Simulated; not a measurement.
Input file:

```
crystal:
  lattice:
    - [3.4959407812, 0.0, 0.0]
    - [-1.7479703906, 3.0275735266, 0.0]
    - [0.0, 0.0, 21.3113513408]
  atoms:
    - { symbol: Te, position: [0.0, 0.0, 0.9147264527] }
    - { symbol: Te, position: [0.3333333333, 0.6666666667, 0.5934158068] }
    - { symbol: Te, position: [0.3333333333, 0.6666666667, 0.2359734255] }
    - { symbol: Te, position: [0.3333333333, 0.6666666667, 0.7640265745] }
    - { symbol: Te, position: [0.3333333333, 0.6666666667, 0.4065841932] }
    - { symbol: Te, position: [0.0, 0.0, 0.0852735473] }
    - { symbol: Mo, position: [0.0, 0.0, 0.6786881624] }
    - { symbol: Mo, position: [0.0, 0.0, 0.3213118376] }
    - { symbol: Mo, position: [0.3333333333, 0.6666666667, 0.0] }
    - { symbol: H, position: [-0.2177338591, -0.5255335962, 0.6689997125] }
basis:
  ecutwfc: 420
kpoints:
  mp_grid: { grid: [9, 9, 1] }
hamiltonian:
  xc: pbe
  pseudopotentials: { kind: paw, paw: { folder: soft_1 } }
  dispersion: d3bj
scf:
  occupations: { method: gaussian, width: 0.05 }
output:
  forces: true
  stress: true
  eigenvalues: true
  write_density: true
  write_potential: true
  elf: true
  volumetric_format: npy
```

Command:

```sh
dft run input.yaml --threads 4 --pin off --max-ram 8192MiB --backend cpu --events-out ev --progress --plain --runs-dir out
```

Not relaxed (largest force 1.8 eV/Å); computed pressure about 3 GPa in this cell; computed without spin polarisation; PAW files of the earlier set (soft_1).

These are results of an electronic-structure code, DFT PBE+D3(BJ), scalar-relativistic, plane waves, PAW, not measurements.

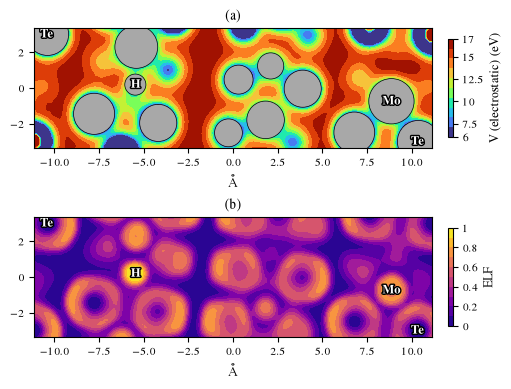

Te$_{6}$Mo$_{3}$H (distorted or defective cell). (a) electrostatic potential energy of an electron; (b) ELF on the (111) plane of the calculation cell. Grey discs cover the atomic cores in the potential map.

Core electrons are frozen (PAW), and the valence fields are smoothed inside the atomic spheres.

Question: Interpret the plot.

Answer:
- The section cuts through Te, Mo and H sites.
- Atoms just off the plane (Te, 0.3 Å away and Mo, 0.4 Å away) can leave unmarked features too.
- Te–Mo (2.72 Å): the ELF is about 0.55 at the midpoint.
- The features right at Mo lie inside the PAW spheres, where the map follows smoothed inner orbitals and isn't to be read closely.
- Outside the cores the potential energy rises away from the atoms and is highest about 2.4 Å from the nearest atoms; its zero is arbitrary.

Question: Does the calculation give a band gap?

Answer: It is metallic or semimetallic at this level of theory: no gap opens.

Run time: the PBE+D3(BJ) single point behind this (10 atoms in its input) took 40 s of wall time on 4 threads of Arm Neoverse V1, with a peak memory of 0.98 GiB. The host was shared, so the time is rough. The program was a development build.
